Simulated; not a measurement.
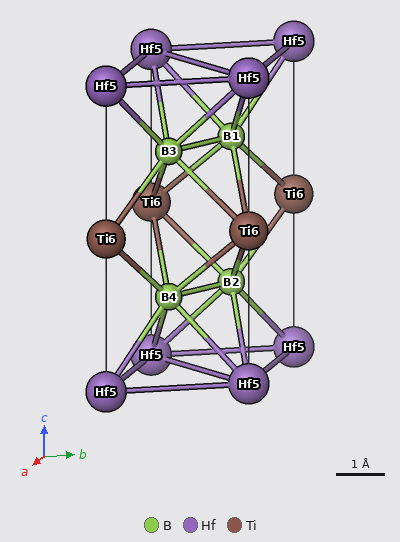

**Figure 1.** The structure (ball-and-stick view of the cell of the calculation, seen slightly off an axis; atoms are numbered from 1 in the order of the input).

# Single-point calculation, with input and output: HfTiB₄

System: HfTiB₄ (6 atoms in the cell).
Method: DFT r2SCAN, scalar-relativistic, plane waves, PAW, no spin polarisation.

The structure derives from a Materials Project entry. Figures and captions count atoms from 1; the log counts them from 0 in places.

## The input
```yaml
crystal:
  lattice:
    - [3.0836148649, 0.0, 0.0]
    - [-1.5418074325, 2.6704888085, 0.0]
    - [0.0, 0.0, 6.7056243045]
  atoms:
    - { symbol: B, position: [0.3333333333, 0.6666666667, 0.73774858] }
    - { symbol: B, position: [0.3333333333, 0.6666666667, 0.26225142] }
    - { symbol: B, position: [0.6666666667, 0.3333333333, 0.73774858] }
    - { symbol: B, position: [0.6666666667, 0.3333333333, 0.26225142] }
    - { symbol: Hf, position: [0.0, 0.0, 0.0] }
    - { symbol: Ti, position: [0.0, 0.0, 0.5] }
basis:
  ecutwfc: 500
  ecutrho_ratio: 4
kpoints:
  mp_grid: { grid: [10, 10, 4] }
hamiltonian:
  xc: r2scan
scf:
  occupations: { method: gaussian, width: 0.05 }
output:
  forces: true
  stress: true
  eigenvalues: true
```

Hardware: 8 threads of Intel Xeon (Sapphire Rapids), 32 GiB of memory available, shared host.

Launch command:
```bash
dft run input.yaml --threads 8 --pin off --max-ram 15360MiB --backend cpu --events-out ev --progress --plain --runs-dir out
```

## Log
```
Engine: dft, x86_64-unknown-linux-gnu
Pseudopotentials: kind: paw
Pseudopotential: B, paw, valence charge 3, recommended cutoff 500 eV (meta_gga), B.paw
Pseudopotential: Hf, paw, valence charge 26, recommended cutoff 500 eV (meta_gga), Hf.paw
Pseudopotential: Ti, paw, valence charge 12, recommended cutoff 500 eV (meta_gga), Ti.paw
Functional definition: r2SCAN
  parameter k0 = 0.174
  parameter k1 = 0.065
  parameter a1 = 4.9479
  exchange = r2scan_x(k0 = k0, k1 = k1, a1 = a1)
  correlation = r2scan_c
Crystal: 6 atoms, lattice volume = 55.219 Å³
Basis set: ecut = 500 eV, 1429 PW (Γ), exchange–correlation on 96×96×200 points (64 copies of the dense FFT grid, shifted against one another)
Bands: 31, of which v1, the nominal top of the filled ones, is band 25 counted from 1 (24 counted from 0)
Symmetry: 24 space group operations
Space group: P6/mmm (ITA 191), of the structure as read, at distance tolerance 3.8e-5 Å
k-points: 42 of 400
Non-local potential: B, projectors of the file, l = 0: 2, l = 1: 2, l = 2: 1
Non-local potential: Hf, projectors of the file, l = 0: 3, l = 1: 2, l = 2: 2, l = 3: 3
Non-local potential: Ti, projectors of the file, l = 0: 3, l = 1: 2, l = 2: 3, l = 3: 1
PAW form: soft (Blöchl's): semilocal exchange-correlation on the pseudo side does not see the compensation charge
PAW frozen core: B, regenerated for the run's functional (the file was generated under x = pbe(κ = 0.804, μ = 0.2195149727645171), c = pbe(β = 0.06672455060314922))
PAW frozen core: Hf, regenerated for the run's functional (the file was generated under x = pbe(κ = 0.804, μ = 0.2195149727645171), c = pbe(β = 0.06672455060314922))
PAW frozen core: Ti, regenerated for the run's functional (the file was generated under x = pbe(κ = 0.804, μ = 0.2195149727645171), c = pbe(β = 0.06672455060314922))
PAW one-centre angular grid: B, 302 points (default); XC on 160 Gauss nodes
PAW one-centre angular grid: Hf, 974 points (default); XC on 160 Gauss nodes
PAW one-centre angular grid: Ti, 590 points (default); XC on 160 Gauss nodes
Initial density: superposition of atomic densities (neutral atoms: chi_scale 0, normalization atom), corrected by the library's trained network
Initial wavefunctions: pseudopotential atomic-orbital guess
Functional: x = r2scan, c = r2scan; τ floored in thin density (d = 2e-4 eV/Å³)
SCF iter   1: F=—  HF=-18870.019625 eV  |F-HF|=—  |Δ(HF+E_count)|=         —  Δρ=1.36e-2  dr2=2.04e-1  dr2_τ=5.50e-1  ethr=1.77e-3  ⟨swp⟩=6.1  Hψ=4895  notcnv=0  defer=2
preconditioner: auto → Kerker (q_TF=auto, 2.684 Å⁻¹)  [metal: Δε(μ)=0.040 eV  Ē_g=11.415 eV  σ=0.050 eV  W_gap=0.39  n_scr=22 (ndim 8)  ℏωp=29.1 eV  f_vac=0.000  D(μ)=1.91/eV (n_scr^D=10)]
SCF iter   2: F=—  HF=-18870.131666 eV  |F-HF|=—  |Δ(HF+E_count)|=   1.12e-1  Δρ=4.68e-3  dr2=8.35e-3  dr2_τ=4.00e-3  ethr=4.08e-4  ⟨swp⟩=2.9  Hψ=2882  notcnv=0  defer=68
SCF iter   3: F=—  HF=-18870.131288 eV  |F-HF|=—  |Δ(HF+E_count)|=   3.78e-4  Δρ=3.17e-3  dr2=2.83e-3  dr2_τ=1.26e-4  ethr=1.67e-5  ⟨swp⟩=2.0  Hψ=2104  notcnv=0  defer=68
SCF iter   4: F=—  HF=-18870.132710 eV  |F-HF|=—  |Δ(HF+E_count)|=   1.42e-3  Δρ=1.08e-3  dr2=4.50e-4  dr2_τ=6.08e-5  ethr=5.66e-6  ⟨swp⟩=2.0  Hψ=2254  notcnv=0  defer=68
SCF iter   5: F=—  HF=-18870.132762 eV  |F-HF|=—  |Δ(HF+E_count)|=   5.21e-5  Δρ=2.49e-4  dr2=5.97e-5  dr2_τ=3.62e-6  ethr=8.99e-7  ⟨swp⟩=2.0  Hψ=2082  notcnv=0  defer=68
SCF iter   6: F=—  HF=-18870.132778 eV  |F-HF|=—  |Δ(HF+E_count)|=   1.53e-5  Δρ=9.78e-5  dr2=8.15e-6  dr2_τ=2.20e-7  ethr=1.19e-7  ⟨swp⟩=2.0  Hψ=1931  notcnv=0  defer=68
SCF iter   7: F=—  HF=-18870.132781 eV  |F-HF|=—  |Δ(HF+E_count)|=   3.49e-6  Δρ=2.99e-5  dr2=4.33e-7  dr2_τ=4.38e-8  ethr=1.63e-8  ⟨swp⟩=2.0  Hψ=2276  notcnv=0  defer=68
SCF iter   8: F=-18870.132781 eV  HF=-18870.132781 eV  |F-HF|=3.36e-8  |Δ(HF+E_count)|=   5.99e-8  Δρ=9.95e-6  dr2=7.19e-8  dr2_τ=3.40e-9  ethr=2.00e-10  ⟨swp⟩=8.7  Hψ=5663  notcnv=0
SCF 1 converged in 8 iterations: F = -18870.132781 eV  dr2 = 7.19e-8
  greatest PAW one-centre occupation: 1.002 electrons in one spin orbital (limit 2), on the Ti atom at site 5 (counted from 0), in its partial waves of l = 1
SCF converged after 8 iterations
Free energy (F): -18870.132781 eV
Harris-Foulkes:  -18870.132781 eV  (|F-HF|=3.36e-8)
Internal energy: -18870.131033 eV  (E = F + TS)
E sigma→0 (E₀):  -18870.131907 eV
Entropy (-TS):   -0.001748 eV (-0.291 meV/atom)
Fermi energy:    18.067923 eV
--- Per-component energies (eV) ---
  E_band       = -21.143716
  E_kinetic    = 902.493537
  E_local      = -6919.108483  (includes V_loc(G=0)·N_el)
  E_nonlocal   = -1198.676095
  E_hartree    = 3267.433656
  E_xc         = -507.972208
  E_vxc        = -599.841512  (∫ρ·V_xc dr)
  E_paw        = -8330.127099  (= ΣΔE_a)
  E_vpaw       = 1227.612462  (= ΣTr[D̂ρ^β])
  E_aug_tail   = 0.000081  (compensation charges beyond the density's cutoff)
  E_vtau       = 31.520491  (kinetic-family band-sum trace: ∫τ·v_τ [+ j·A + Jᵃ·Aᵃ] dr)
  E_ewald      = -6084.168718
  E_core_change = -0.005704  (= ΣΔE_core)
  E_smearing   = -0.001748  (= −TS)
  E_closure    = -0.000000  (closes the sum)
  Σ components = -18870.132781   (vs F -18870.132781, Δ=0.00e0)
--- Forces (eV/Å), atoms counted from 1 ---
  atom   1  B     -0.00000000     0.00000000    -0.01725139
  atom   2  B      0.00000000     0.00000000     0.01725139
  atom   3  B     -0.00000000    -0.00000000    -0.01725139
  atom   4  B      0.00000000    -0.00000000     0.01725139
  atom   5  Hf     0.00000000    -0.00000000     0.00000000
  atom   6  Ti     0.00000000     0.00000000     0.00000000
  max |Σ_I F_I| component: 1.11e-16 eV/Å
--- Stress (GPa, compression-positive) ---
       -0.224270      -0.000000       0.000000
       -0.000000      -0.224270       0.000000
        0.000000       0.000000       0.460267
  P = ⅓ Tr σ = 0.0039 GPa (0.039 kbar)
--- Band table (eV; the first three rows and the last of 42) ---
  k-point 0: bands = ["-45.3327", "-41.3833", "-16.7654", "-16.3982", "-16.3982", "-13.7194", "-12.9904", "-12.9904", "3.5619", "5.7634", "6.2478", "6.2607", "6.2629", "6.2629", "6.2851", "6.2851", "6.3819", "9.6310", "15.2386", "15.2386", "15.3957", "15.4689", "17.2418", "17.2418", "18.0754", "18.0754", "18.8806", "18.8806", "20.0911", "21.4065", "21.4066"]
  k-point 1: bands = ["-45.3327", "-41.3833", "-16.7637", "-16.3982", "-16.3982", "-13.7228", "-12.9904", "-12.9904", "3.7922", "5.3016", "6.2340", "6.2478", "6.2628", "6.2628", "6.2850", "6.2850", "6.3819", "10.3476", "13.6853", "15.4061", "15.4061", "16.6816", "16.6816", "17.0398", "18.2634", "18.2634", "19.6152", "19.6152", "19.6199", "20.6322", "20.6322"]
  k-point 2: bands = ["-45.3327", "-41.3833", "-16.7619", "-16.3982", "-16.3982", "-13.7261", "-12.9905", "-12.9905", "4.3185", "4.5759", "6.2254", "6.2478", "6.2628", "6.2628", "6.2849", "6.2849", "6.3819", "11.6919", "12.1081", "15.7935", "15.7935", "16.0415", "16.0415", "18.4571", "18.4935", "18.5419", "18.5419", "19.9811", "19.9811", "20.5106", "20.5106"]
  k-point 41: bands = ["-45.2595", "-41.3329", "-16.6797", "-16.6718", "-16.6041", "-13.7036", "-13.5295", "-13.5090", "6.2174", "6.2385", "6.2527", "6.2637", "6.2806", "6.2831", "6.3488", "8.1644", "8.5610", "9.2492", "9.6122", "11.1639", "11.3949", "14.5197", "15.1564", "15.1884", "15.5117", "20.1255", "20.9442", "21.2671", "21.4160", "21.5513", "22.9552"]
```

## Summary

- outcome: converged
- space group (tolerance 0.01 Å): P6/mmm (191)
- electrons treated: 50
- free energy: −18870.1328 eV
- Fermi energy: 18.068 eV
- gap on the k-point mesh: none (metallic)
- pressure: 0.00 GPa
- largest force (length of the vector): 0.017 eV/Å
- wall time: 1.7 s (CPU time 9.7 s)
- peak memory: 0.66 GiB

## Remarks

Spin–orbit coupling is left out, which matters for Hf.
